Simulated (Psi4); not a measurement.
# CClF3 (SMILES FC(F)(F)Cl) at HF/3-21G

What is the vertical ionisation energy of CClF3 at HF/3-21G? 

The calculation is run with Psi4 1.11.

7 further runs of the same task are left out: 3 that didn't finish, 4 set aside as unsound or not needed.

**Experimental background.**

NIST CCCBDB quotes, for the gas: dipole moment 0.5 D.

The runs below are set against these values where they give the same quantity.

**1. The system as given**

CClF3: 5 atoms, total charge 0, spin state singlet. SMILES: `FC(F)(F)Cl`. Geometry: relaxed at PBE0-D4/def2-TZVP.

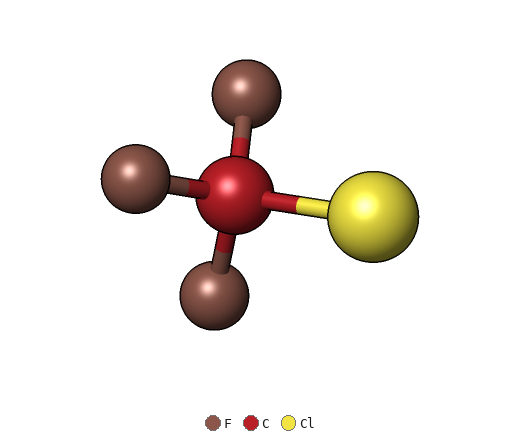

Viewed from a chosen angle; fluorine brown, carbon red, chlorine yellow.

**2. Energy and forces at HF/3-21G**

job.json reads:

```json
{
  "schema_name": "qcschema_input",
  "schema_version": 1,
  "molecule": {
    "schema_name": "qcschema_molecule",
    "schema_version": 2,
    "symbols": ["F", "C", "F", "F", "Cl"],
    "geometry": [0.40383447, 0.03609377, 2.50596581, -0.0041574, -0.15590241, 0.04932185, -2.36140177, -0.89686402, -0.31577324, 1.5338907, -1.8878364, -0.88533669, 0.52213133, 2.76523624, -1.4324124],
    "molecular_charge": 0,
    "molecular_multiplicity": 1,
    "fix_symmetry": "c1"
  },
  "driver": "gradient",
  "model": {
    "method": "hf",
    "basis": "3-21G"
  },
  "keywords": {
    "puream": true,
    "e_convergence": 1e-09,
    "d_convergence": 1e-08,
    "scf_type": "pk",
    "scf_properties": ["WIBERG_LOWDIN_INDICES", "DIPOLE", "QUADRUPOLE"]
  }
}
```

Started as:

```sh
$ psi4 --qcschema job.json -n 1 --memory 1600MB
```

stdout, cut to the lines that bear on the results:

```text
[...]
  Running in c1 symmetry.
[...]
  Nuclear repulsion =  251.228625154447599
[...]
  Multiplicity = 1
[...]
  Nalpha       = 25
  Nbeta        = 25
[...]
    Number of basis functions: 49
[...]
   @RHF iter   1:  -791.47532197182966   -1.89019e-01   1.14377e-02 ADIIS/DIIS
[...]
   @RHF iter  10:  -791.64273522362396   -1.18234e-11   7.51699e-09 DIIS
[...]
    Orbital Energies [Eh]
    ---------------------
    Doubly Occupied:
       1A   -104.149389     2A    -26.254532     3A    -26.253434
       4A    -26.253419     5A    -11.546254     6A    -10.550324
       7A     -8.014191     8A     -8.008854     9A     -8.008854
      10A     -1.786073    11A     -1.676700    12A     -1.676676
      13A     -1.205004    14A     -0.961909    15A     -0.857169
      16A     -0.857165    17A     -0.829508    18A     -0.728790
      19A     -0.728783    20A     -0.685610    21A     -0.685600
      22A     -0.673619    23A     -0.585553    24A     -0.515682
      25A     -0.515680
[...]
  @RHF Final Energy:  -791.64273522362396
   => Energetics <=
    Nuclear Repulsion Energy =            251.2286251544475988
    One-Electron Energy =               -1597.7251798276872705
    Two-Electron Energy =                 554.8538194496156848
    Total Energy =                       -791.6427352236239585
[...]
 Multipole Moments:
 ------------------------------------------------------------------------------------
     Multipole            Electronic (a.u.)      Nuclear  (a.u.)        Total (a.u.)
 ------------------------------------------------------------------------------------
 L = 1.  Multiply by 2.5417464519 to convert [e a0] to [Debye]
 Dipole X            :         -0.1330558            0.1522480            0.0191921
 Dipole Y            :         -0.7388947            0.8448433            0.1059486
 Dipole Z            :          0.3748529           -0.4285312           -0.0536784
 Magnitude           :                                                    0.1203113
 L = 2.  Multiply by 1.3450342976 to convert [e a0^2] to [Debye ang]
 Quadrupole XX       :       -102.3537608           76.9565490          -25.3972118
 Quadrupole XY       :        -15.4135197           15.5317045            0.1181848
[...]
  -Total Gradient:
     Atom            X                  Y                   Z
    ------   -----------------  -----------------  -----------------
       1       -0.002713812214    -0.002505832697    -0.014155415018
       2        0.003341308621     0.018385040420    -0.009289377966
       3        0.013952327405     0.003120975383     0.002883093062
       4       -0.009511910064     0.009082776409     0.006314694373
       5       -0.005067913748    -0.028082959531     0.014247005552
[...]
```

The result, in JSON:

```text
{
 "driver": "gradient",
 "model": {
  "method": "hf",
  "basis": "3-21G"
 },
 "success": true,
 "return_result": [-0.002713812213814032, -0.002505832696605509, -0.014155415018149486, 0.003341308620941806, 0.018385040420200005, -0.009289377966009371, 0.013952327404534559, 0.003120975383132718, 0.002883093062045705, -0.009511910063600137, 0.00908277640903371, 0.006314694372752505, -0.005067913747925378, -0.02808295953076631, 0.014247005551944913],
 "properties": {
  "calcinfo_nbasis": 49,
  "calcinfo_nmo": 49,
  "calcinfo_nalpha": 25,
  "calcinfo_nbeta": 25,
  "calcinfo_natom": 5,
  "nuclear_repulsion_energy": 251.2286251544476,
  "return_energy": -791.642735223624,
  "return_gradient": [-0.002713812213814032, -0.002505832696605509, -0.014155415018149486, 0.003341308620941806, 0.018385040420200005, -0.009289377966009371, 0.013952327404534559, 0.003120975383132718, 0.002883093062045705, -0.009511910063600137, 0.00908277640903371, 0.006314694372752505, -0.005067913747925378, -0.02808295953076631, 0.014247005551944913],
  "scf_one_electron_energy": -1597.7251798276873,
  "scf_two_electron_energy": 554.8538194496157,
  "scf_dipole_moment": [0.019192139857447332, 0.10594863688931677, -0.053678350356414495],
  "scf_total_energy": -791.642735223624,
  "scf_total_gradient": [-0.002713812213814032, -0.002505832696605509, -0.014155415018149486, 0.003341308620941806, 0.018385040420200005, -0.009289377966009371, 0.013952327404534559, 0.003120975383132718, 0.002883093062045705, -0.009511910063600137, 0.00908277640903371, 0.006314694372752505, -0.005067913747925378, -0.02808295953076631, 0.014247005551944913],
  "scf_iterations": 10
 }
}
```

Wall time 1.9 s (1 thread of Intel Xeon Platinum 8375C at 2.90GHz (Ice Lake), shared host); peak memory 0.19 GiB.

**3. The doublet cation, same level**

run.py reads:

```python
import psi4

psi4.set_memory(1600000000)
psi4.set_num_threads(1)
psi4.set_output_file('psi4.out', False)

m = psi4.geometry("""
1 2
F      0.40383447     0.03609377     2.50596581
C     -0.00415740    -0.15590241     0.04932185
F     -2.36140177    -0.89686402    -0.31577324
F      1.53389070    -1.88783640    -0.88533669
Cl     0.52213133     2.76523624    -1.43241240
units au
symmetry c1
no_reorient
no_com
""")

options = {'basis': '3-21G', 'reference': 'uhf', 'puream': True, 'e_convergence': 1e-09, 'd_convergence': 1e-08, 'scf_type': 'pk', 'maxiter': 100}
psi4.set_options(options)

e = psi4.gradient('scf')
print('gradient / Eh bohr^-1')
print(e.np.round(6))
for k, v in sorted(psi4.core.scalar_variables().items()):
    print(f'{k:45s} {v:18.10f}')
```

Started as:

```sh
$ python run.py
```

psi4.out, cut to the lines that bear on the results:

```text
[...]
  Running in c1 symmetry.
[...]
  Nuclear repulsion =  251.228625154447599
[...]
  Multiplicity = 2
[...]
  Nalpha       = 25
  Nbeta        = 24
[...]
    Number of basis functions: 49
[...]
   @UHF iter   1:  -790.96574667703703    3.20556e-01   1.24554e-02 DIIS/ADIIS
[...]
   @UHF iter  74:  -791.17876776185267   -4.54747e-13   2.10341e-09 DIIS
[...]
   @S^2 Observed:                7.530913271E-01
[...]
  @UHF Final Energy:  -791.17876776185267
   => Energetics <=
    Nuclear Repulsion Energy =            251.2286251544475988
    One-Electron Energy =               -1582.8903051917850462
    Two-Electron Energy =                 540.4829122754847504
    Total Energy =                       -791.1787677618526686
  UHF NO Occupations:
  HONO-2 :   23  A 1.9998878
  HONO-1 :   24  A 1.9987735
[...]
 Multipole Moments:
 ------------------------------------------------------------------------------------
     Multipole            Electronic (a.u.)      Nuclear  (a.u.)        Total (a.u.)
 ------------------------------------------------------------------------------------
 L = 1.  Multiply by 2.5417464519 to convert [e a0] to [Debye]
 Dipole X            :         -4.6421005            5.0381988            0.3960983
 Dipole Y            :        -19.2189805           21.3361418            2.1171613
 Dipole Z            :         11.2053701          -12.3113768           -1.1060066
 Magnitude           :                                                    2.4212634
[...]
  -Total Gradient:
     Atom            X                  Y                   Z
    ------   -----------------  -----------------  -----------------
       1       -0.004709139895    -0.020014232237     0.008122382616
       2        0.019617203978     0.133358510099    -0.068765288889
       3       -0.000342334166    -0.023492091220     0.013287384726
       4       -0.005252028260    -0.018466545004     0.010230357694
       5       -0.009313701659    -0.071385641641     0.037125163851
[...]
```

On the terminal:

```text
gradient / Eh bohr^-1
[[-0.004709 -0.020014  0.008122]
 [ 0.019617  0.133359 -0.068765]
 [-0.000342 -0.023492  0.013287]
 [-0.005252 -0.018467  0.01023 ]
 [-0.009314 -0.071386  0.037125]]
CURRENT ENERGY                                   -791.1787677619
CURRENT REFERENCE ENERGY                         -791.1787677619
DD SOLVATION ENERGY                                 0.0000000000
HF KINETIC ENERGY                                 790.0282467894
HF POTENTIAL ENERGY                             -1581.2070145513
HF TOTAL ENERGY                                  -791.1787677619
HF VIRIAL RATIO                                     2.0014563036
NUCLEAR REPULSION ENERGY                          251.2286251544
ONE-ELECTRON ENERGY                             -1582.8903051918
PCM POLARIZATION ENERGY                             0.0000000000
PE ENERGY                                           0.0000000000
SCF ITERATION ENERGY                             -791.1787677619
SCF ITERATIONS                                     74.0000000000
SCF TOTAL ENERGY                                 -791.1787677619
TWO-ELECTRON ENERGY                               540.4829122755
```

It took 2.6 s on 1 thread of Intel Xeon Platinum 8375C at 2.90GHz (Ice Lake), shared host; peak memory 0.19 GiB.

**4. Results**

At HF/3-21G:

| quantity | value |
| --- | --- |
| singlet CClF3: total energy | -791.64274 Eh |
| singlet CClF3: dipole moment | 0.31 D |
| singlet CClF3: HOMO energy | -14.03 eV |
| singlet CClF3: LUMO energy | 4.60 eV |
| singlet CClF3: HOMO–LUMO gap | 18.63 eV |
| singlet CClF3: largest force on an atom | 1.640 eV/Å |
| doublet cation: total energy | -791.17877 Eh |
| doublet cation: HOMO energy (highest over α and β) | -23.18 eV |
| doublet cation: LUMO energy (lowest over α and β) | -11.30 eV |
| doublet cation: ⟨S²⟩ | 0.753 |
| doublet cation: largest force on an atom | 7.781 eV/Å |
| vertical ionisation energy (to the doublet cation) | 12.625 eV |

Removing an electron at fixed nuclei costs 12.63 eV (1218 kJ/mol). The largest force (singlet CClF3) is 1.64 eV/Å: the shape isn't a stationary point for this species at this level. −ε(HOMO) before ionisation, 14.03 eV, is 1.41 eV above this ionisation energy. At HF/3-21G: Experiment gives 0.50 D for the dipole moment (NIST CCCBDB), so the computed value is 0.19 D (39 %) too low.
